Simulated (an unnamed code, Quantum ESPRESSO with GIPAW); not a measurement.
# K₃SO₄F: the ³⁹K central transition at 11.7 and 23.5 T

K₃SO₄F in the tetragonal space group I4/mcm. GIPAW with PBEsol, as programmed for Quantum ESPRESSO, gave the shielding tensors, after the atoms had been relaxed in the given cell. The field gradients at the nuclei come from a PBEsol calculation by the unnamed code on the same atoms. ³⁹K has spin 3/2. Drawn is its central transition under fast spinning, to second order in the quadrupolar coupling, with 9.4 ppm of broadening; dotted lines mark the isotropic shifts.

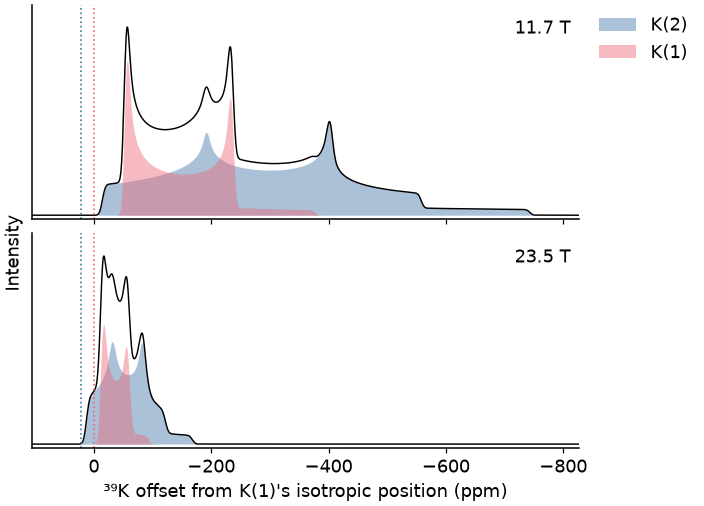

| site | neighbours | atoms in the computed cell | offset (ppm) | C_Q (MHz) | η |
| --- | --- | --- | --- | --- | --- |
| K(2) | two F and six O at 2.68 to 3.02 Å | 4 | 21.6 | 2.54 | 0.42 |
| K(1) | two F and eight O at 2.77 to 3.09 Å | 2 | 0.0 | 1.81 | 0.00 |

The steps and horns of the line aren't separate sites; they belong to crystallites turned differently against the field. The second-order effect pulls the line to the right of its isotropic position, the centre of gravity of K(2) by 314.4 ppm at 11.7 T and by 77.9 ppm at 23.5 T. In ppm it falls with the square of the field, so the line also narrows by the same factor, 4.0. The run says nothing on whether this crystal structure is the stable one.

Measured cost of this study's runs, whether or not they are used above (PBEsol, K3SO4F, 18 atoms), on shared hosts:

| program | run | k-mesh | cutoff | hardware | wall time |
| --- | --- | --- | --- | --- | --- |
| unnamed code | SCF and fields at the nuclei | 4×4×4 | 420 eV | 8 threads of Arm Neoverse N1 | 3.4 s |

Each time is that of one step. Some steps read the files of earlier runs, which need not all be listed here.

[This study's Quantum ESPRESSO runs used a patched development version (8.0dev).]
